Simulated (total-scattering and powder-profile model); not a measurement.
# How small crystallites broaden the lines of Cu₁₀Sb₃

Cu₁₀Sb₃, hexagonal, space group P6₃/m (No. 176); a = 10.077 Å and c = 4.302 Å (computed by DFT). The lines were simulated for Cu Kα₁ and Kα₂ radiation with everything equal but the crystallites: large ones, ones of 100 nm and 5 nm, and ones with a microstrain of 0.2 %. The left panel shows the shape that the simulation gives one line, without its neighbours; the right one shows the widths of all lines. All widths are those of the Kα₁ line alone; the Kα₂ line beside it widens the peak that is measured.

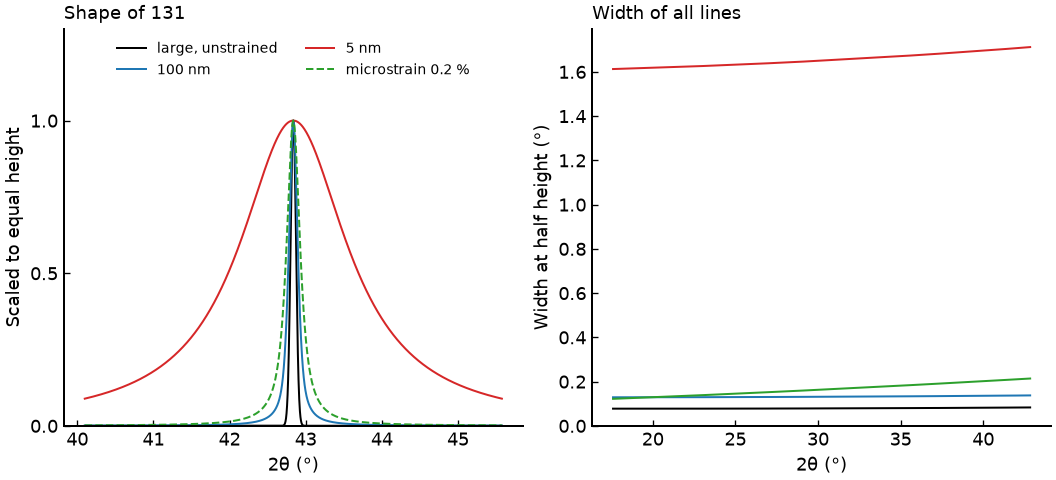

(131) at 42.8° is 0.083° wide for large, unstrained crystallites, which is the instrument's share, and 1.712° for crystallites of 5 nm. Scherrer's formula D = 0.9λ/(β cos θ), with the difference of 1.629° as β, gives 5.2 nm, close to the 5 nm put in. Microstrain, a spread of the lattice constants, broadens lines by 4ε tan θ and so acts most at high angles (0.122° to 0.213° wide over this range at 0.2 %), while the size broadens them by 1/cos θ, nearly evenly at low angles. That difference tells the two apart. The structure is taken as given: this run doesn't tell whether it is the form that the compound takes at room conditions.
